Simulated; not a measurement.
# Ag2S (P2_1/c): the gap up the ladder of methods, part 2 of 2

Wanted: a ladder of band gaps for Ag2S (P2_1/c), from density functionals to G0W0.

Density functionals, hybrids and G0W0, plane waves, PAW. Known limits of the many-body steps: finite bands, screening cutoff and k mesh; no spin-orbit coupling in G0W0; d shells not analysed.

So far. Step 5 (PBE0 on the 4×2×2 mesh): Over mesh and listed points the gap is 1.933 eV, from k = (-0.100, 0.000, 0.000) to k = Γ. The least direct gap found is 1.950 eV, at k = Γ. On the 4×2×2 mesh alone the same run gives 1.950 eV, so that mesh misses an edge of PBE0: 1.950 − 1.933 = +0.017 eV. PBE0 against HSE06: 1.933 − 1.279 = +0.654 eV, with the same mesh, files and cutoff, and both edges at the same k points.

In doubt: masses and optical values from hybrid runs of this build are listed as unsure (steps 7, 8), which bears on the screening that GW takes from such a start; one-shot GW on d or f shells is unsure (steps 6, 7, 8), so the values of those runs are not to be relied on.

## (7) G0W0@HSE06, 4×2×2 mesh, 1045 empty bands, screening to 160 eV

This step: G0W0 on HSE06, plane waves, PAW.

input.yaml

```yaml
crystal:
  lattice:
    - [4.231, 0.0, 0.0]
    - [0.0, 6.93, 0.0]
    - [-2.9302236439, 0.0, 7.7552644279]
  atoms:
    - { symbol: Ag, position: [0.4562, 0.9831, 0.6925] }
    - { symbol: Ag, position: [0.5438, 0.4831, 0.8075] }
    - { symbol: Ag, position: [0.5438, 0.0169, 0.3075] }
    - { symbol: Ag, position: [0.4562, 0.5169, 0.1925] }
    - { symbol: Ag, position: [0.8535, 0.6787, 0.5638] }
    - { symbol: Ag, position: [0.1465, 0.1787, 0.9362] }
    - { symbol: Ag, position: [0.1465, 0.3213, 0.4362] }
    - { symbol: Ag, position: [0.8535, 0.8213, 0.0638] }
    - { symbol: S, position: [0.2388, 0.762, 0.8694] }
    - { symbol: S, position: [0.7612, 0.262, 0.6306] }
    - { symbol: S, position: [0.7612, 0.238, 0.1306] }
    - { symbol: S, position: [0.2388, 0.738, 0.3694] }
kpoints:
  mp_grid: { grid: [4, 2, 2] }
hamiltonian:
  xc: hse06
scf:
  occupations: { method: fixed }
gw:
  n_empty_bands: 1045
  ecut_chi: 160.0
  qp_bands: [v4, c4]
  qp_kpoints: band_edges
  screening: { model: contour_deformation }
```

The run is started by

```sh
> dft run input.yaml --threads 3 --pin off --max-ram 92160MiB --backend cuda --events-out ev --progress --plain --runs-dir out --devices 1 --max-vram 13GiB
```

Numbers of over 12 decimals in the logs are rounded to 6 here.

The program printed:

```text
GPUs: using 1 of 1 available (devices: 1).
[...]
GPU FFT provider: cuFFT
GPU libraries: cuBLAS 13.8.2, cuFFT 12.4.0, cuSOLVER 12.3.4
Crystal: 12 atoms, lattice volume = 227.391 Å³
Basis set: ecut = 420 eV, 4439 PW (Γ)
Bands: 106, of which v1, the nominal top of the filled ones, is band 88 counted from 1 (87 counted from 0)
Symmetry: 4 space group operations
[...]
k-points: 12 of 16
[...]
0    91     14.8367    -9.3688    -3.8577   -13.1266  0.8003    14.7366    14.7368  root
     0    92     15.4178    -8.9657    -3.8874   -12.7454  0.7952    15.3103    15.3100  root
[...]
11    89     14.7602    -9.7048    -3.9710   -13.5877  0.7960    14.6723    14.6721  root
    11    90     14.7602    -9.7048    -3.9710   -13.5877  0.7960    14.6723    14.6721  root
    11    91     15.3530   -10.1070    -3.9247   -13.9543  0.7928    15.2757    15.2755  root
    11    92     15.3530   -10.1070    -3.9247   -13.9543  0.7928    15.2757    15.2755  root
[key lines of the parts left out:]
Free energy (F): -64361.762063 eV
Fermi energy:    11.348755 eV
```

It took 5.1 min on 1 × NVIDIA H100 80GB HBM3 (shared by 6 runs) with 3 threads of AMD EPYC 7R13 (Zen 3), shared host; peak memory 4.7 GiB; 7.4 min of CPU time.

This step gave:

| Item | Value |
| --- | --- |
| bands summed | 1133 |
| RPA ε∞ on this mesh (eigenvalues) | 8.007, 8.930, 9.860 |
| plane waves in the screening matrix | 1043 |
| G0W0 gap over the corrected points | 1.399 eV |
| k of the valence top | 0, 0, 0 |
| k of the conduction bottom | 0, 0, 0 |
| starting gap on the mesh | 1.296 eV |
| Z at the valence top | 0.7702 |
| Z at the conduction bottom | 0.7889 |
| least direct G0W0 gap over the corrected points | 1.399 eV |

Over 11 of 12 irreducible mesh points the G0W0 gap is 1.399 eV, direct, at k = Γ. The HSE06 gap of this run on the mesh is 1.296 eV. The two states that bound the G0W0 gap lie that far apart at the start, so the correction of the gap is 1.399 − 1.296 = +0.103 eV. G0W0@HSE06 against G0W0@LDA with 1133 bands: 1.399 − 0.978 = +0.421 eV, with the same mesh, files and cutoffs, and both edges at the same k points.

## (8) G0W0@PBE0, 4×2×2 mesh, 1045 empty bands, screening to 160 eV

This step: G0W0 on PBE0, plane waves, PAW.

Changes to input.yaml since step 7:

```diff
@@ -21,3 +21,3 @@
 hamiltonian:
-  xc: hse06
+  xc: pbe0
 scf:
```

The program printed:

```text
GPUs: using 1 of 1 available (devices: 1).
[...]
GPU FFT provider: cuFFT
GPU libraries: cuBLAS 13.8.2, cuFFT 12.4.0, cuSOLVER 12.3.4
Crystal: 12 atoms, lattice volume = 227.391 Å³
Basis set: ecut = 420 eV, 4439 PW (Γ)
Bands: 106, of which v1, the nominal top of the filled ones, is band 88 counted from 1 (87 counted from 0)
Symmetry: 4 space group operations
[...]
k-points: 12 of 16
[...]
0    91     15.1693    -9.3294    -3.7701   -12.7626  0.8150    14.8336    14.8323  root
     0    92     15.7513    -8.9317    -3.7975   -12.3854  0.8116    15.4087    15.4075  root
[...]
11    89     15.1004    -9.6541    -3.8869   -13.2083  0.8132    14.7689    14.7677  root
    11    90     15.1004    -9.6541    -3.8869   -13.2083  0.8132    14.7689    14.7677  root
    11    91     15.6941   -10.0555    -3.8324   -13.5696  0.8102    15.3770    15.3758  root
    11    92     15.6941   -10.0555    -3.8324   -13.5696  0.8102    15.3770    15.3758  root
[key lines of the parts left out:]
Free energy (F): -64357.668896 eV
Fermi energy:    10.987874 eV
```

It took 6.4 min on 1 × NVIDIA H100 80GB HBM3 (shared by 6 runs) with 3 threads; peak memory 4.7 GiB; 9.2 min of CPU time.

This step gave:

| Quantity | Value |
| --- | --- |
| bands summed | 1133 |
| RPA ε∞ on this mesh (eigenvalues) | 6.867, 7.541, 7.995 |
| plane waves in the screening matrix | 1043 |
| G0W0 gap over the corrected points | 1.558 eV |
| k of the valence top | 0, 0, 0 |
| k of the conduction bottom | 0, 0, 0 |
| starting gap on the mesh | 1.950 eV |
| Z at the valence top | 0.7878 |
| Z at the conduction bottom | 0.8065 |
| least direct G0W0 gap over the corrected points | 1.558 eV |

Over 11 of 12 irreducible mesh points the G0W0 gap is 1.558 eV, direct, at k = Γ. The PBE0 gap of this run on the mesh is 1.950 eV. The two states that bound the G0W0 gap lie that far apart at the start, so the correction of the gap is 1.558 − 1.950 = −0.392 eV. G0W0@PBE0 against G0W0@HSE06 with 1133 bands: 1.558 − 1.399 = +0.159 eV, with the same mesh, files and cutoffs, and both edges at the same k points. The program's warnings for this run: coarse exchange mesh.

## (9) All levels together

Each gap is the least one over the points named; times are wall times on shared hosts, not benchmarks. A G0W0 time includes the run's own self-consistent start. Runs with listed points see these and the mesh alone, so an edge that moves elsewhere is missed. Rows marked * are further runs, not shown as steps, whose inputs differ from the G0W0 step on the same start in the columns given; solver thresholds can differ too.

| level | mesh | files, cutoff | bands summed, screening | points | gap (eV) | valence top | conduction bottom | least direct gap (eV) | time |
| --- | --- | --- | --- | --- | --- | --- | --- | --- | --- |
| LDA | 6×4×4 | soft_2 PAW, 420 eV | - | mesh and path | 0.573 | (-0.100, 0.000, 0.000) | Γ | 0.603 | 20 s |
| LDA+SOC | 6×4×4 | soft_2 PAW, 420 eV | - | mesh and listed points | 0.571 | (-0.100, 0.000, 0.000) | Γ | 0.593 | 23 s |
| HSE06 | 4×2×2 | soft_2 PAW, 420 eV | - | mesh and listed points | 1.279 | (-0.100, 0.000, 0.000) | Γ | 1.296 | 46 s |
| PBE0 | 4×2×2 | soft_2 PAW, 420 eV | - | mesh and listed points | 1.933 | (-0.100, 0.000, 0.000) | Γ | 1.950 | 48 s |
| G0W0@LDA* | 4×2×2 | soft_2 PAW, 420 eV | 259, 48 eV | all 12 irreducible mesh points | 0.957 | Γ | Γ | 0.957 | 18 s |
| G0W0@LDA* | 4×2×2 | soft_2 PAW, 420 eV | 573, 96 eV | all 12 irreducible mesh points | 0.974 | Γ | Γ | 0.974 | 27 s |
| G0W0@LDA | 4×2×2 | soft_2 PAW, 420 eV | 1133, 160 eV | all 12 irreducible mesh points | 0.978 | Γ | Γ | 0.978 | 2.6 min |
| G0W0@HSE06 | 4×2×2 | soft_2 PAW, 420 eV | 1133, 160 eV | 11 of 12 irreducible mesh points | 1.399 | Γ | Γ | 1.399 | 5.1 min |
| G0W0@PBE0 | 4×2×2 | soft_2 PAW, 420 eV | 1133, 160 eV | 11 of 12 irreducible mesh points | 1.558 | Γ | Γ | 1.558 | 6.4 min |

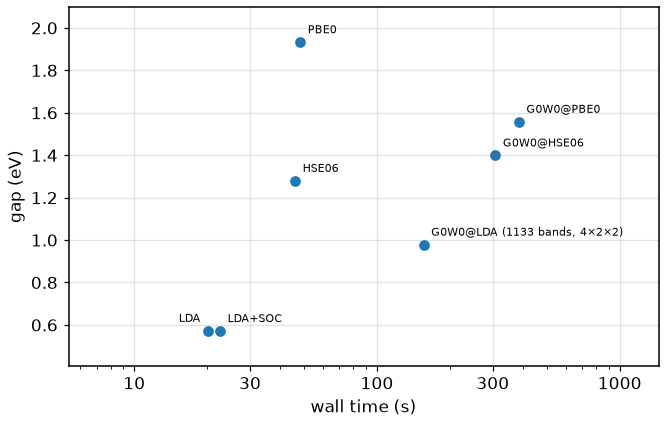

Gap against wall time for the runs shown as steps.

## (10) Summary of results

```json
{
  "LDA, over mesh and path": "0.573 eV",
  "LDA+SOC, over mesh and listed points": "0.571 eV",
  "HSE06, over mesh and listed points": "1.279 eV",
  "PBE0, over mesh and listed points": "1.933 eV",
  "G0W0@LDA (1133 bands, 4×2×2), over all 12 irreducible mesh points": "0.978 eV",
  "G0W0@HSE06, over 11 of 12 irreducible mesh points": "1.399 eV",
  "G0W0@PBE0, over 11 of 12 irreducible mesh points": "1.558 eV",
  "known limits": "finite bands, screening cutoff and k mesh; no spin-orbit coupling in G0W0; d shells not analysed"
}
```

**Reading.** The rows run from 0.571 eV (LDA+SOC) to 1.933 eV (PBE0). They differ in mesh, bands and screening cutoff of G0W0 and the points over which the gap was sought as well as in level, so only pairs that share these are like for like. LDA+SOC against LDA: 0.571 − 0.573 = −0.002 eV, with the same mesh, set of files (read in its fully relativistic form for the spin-orbit run) and cutoff, and both edges at the same k points. The spin-orbit run sees mesh and listed points alone, so its gap is an upper bound: the coupling can move an edge off these points, and the change over the zone, its sign included where it is small, is not known. PBE0 against HSE06: 1.933 − 1.279 = +0.654 eV, with the same mesh, files and cutoff, and both edges at the same k points. G0W0@HSE06 against G0W0@LDA with 1133 bands: 1.399 − 0.978 = +0.421 eV, with the same mesh, files and cutoffs, and both edges at the same k points. G0W0@PBE0 against G0W0@HSE06 with 1133 bands: 1.558 − 1.399 = +0.159 eV, with the same mesh, files and cutoffs, and both edges at the same k points. G0W0@LDA (1133 bands, 4×2×2) moves the gap of its own start on the mesh by 0.978 − 0.599 = +0.379 eV, between the same two levels. Over mesh and path, LDA puts the valence top at k = (-0.100, 0.000, 0.000), where no G0W0 correction was computed. The G0W0 gap over the whole zone is therefore not known from this run; at its settings it can only be equal to or under the 0.978 eV found, and no correction is carried over from another point. For the start itself the gap is 0.573 eV over mesh and path and 0.599 eV on the mesh of the G0W0 run, in runs that differ in mesh (6×4×4 and 4×2×2). G0W0@HSE06 moves the gap of its own start on the mesh by 1.399 − 1.296 = +0.103 eV, between the same two levels. Over mesh and listed points, HSE06 puts the valence top at k = (-0.100, 0.000, 0.000), where no G0W0 correction was computed. The G0W0 gap over the whole zone is therefore not known from this run; at its settings it can only be equal to or under the 1.399 eV found, and no correction is carried over from another point. For the start itself the gap is 1.279 eV over mesh and listed points and 1.296 eV on the mesh of the G0W0 run. G0W0@PBE0 moves the gap of its own start on the mesh by 1.558 − 1.950 = −0.392 eV, between the same two levels. Over mesh and listed points, PBE0 puts the valence top at k = (-0.100, 0.000, 0.000), where no G0W0 correction was computed. The G0W0 gap over the whole zone is therefore not known from this run; at its settings it can only be equal to or under the 1.558 eV found, and no correction is carried over from another point. For the start itself the gap is 1.933 eV over mesh and listed points and 1.950 eV on the mesh of the G0W0 run. What spin-orbit coupling does to the G0W0 levels was not computed, so no sum with the G0W0 gap is formed. For G0W0@LDA: from 259 bands and 48 eV to 1133 bands and 160 eV the gap moves by 0.978 − 0.957 = +0.021 eV (rung by rung 0.957, 0.974, 0.978 eV); bands and screening cutoff rise together, so their parts are not told apart. A line in one over the bands through the two highest rungs gives 0.978 + (0.978 − 0.974) × 573 / (1133 − 573) = 0.982 eV, and through the pair below 0.974 + (0.974 − 0.957) × 259 / (573 − 259) = 0.988 eV. The two agree within 0.03 eV and the same two states bound the gap in each rung, so 0.982 eV is taken as an estimate of the limit on this mesh. The other G0W0 rows are shown at one basis each (1133 bands), so their distance from the limit is not known here. For G0W0@PBE0: the program's warnings for this run: coarse exchange mesh. The G0W0 runs are scalar-relativistic. One-shot GW is known to converge slowly in bands for compounds with shallow d shells. The cell holds Ag; the filling of the d shell and its place against the gap were not analysed here. No pair of G0W0 runs that differ in the mesh alone is shown (4×2×2 is a supercell whose nearest images lie 14 Å apart), so the error from the mesh is not known here. G0W0@LDA runs of this series with other atomic data on the same mesh, not shown as steps, give 0.980 eV (hard PAW, 510 eV, 1636 bands, screening to 208 eV); where bands and cutoffs differ too, the part of the files is not isolated.

[Paths, hosts, dates, memory and timing lines, banners, echoed tables and standing remarks are left out of the program output.]

[Logs are printed without paths, hosts, clocks, repeated set-up lines and the standing remarks that a program may print on its own settings, such as how far it seeks lower states.]

[Runs of the session that timed out or met a known fault of the program may be left out.]

[Cells called generated may have been cut or substituted from an entry of the Crystallography Open Database or the Materials Project.]

[Hosts, paths, dates, database ids (printed as entryN), source tags and the programs' standing remarks are cut or masked in the printed files.]

[Where an RPA ε∞ is given, it is that of the G0W0 mesh and is not shown converged in it. Names of k-points follow the symmetry that the program found, which can be lower than the space group named. Band edges on a path are those of the sampled points; other points can move an edge, and change direct to indirect where valleys lie close.]

[Hybrid gaps are those of their k-mesh and are not shown converged in it.]
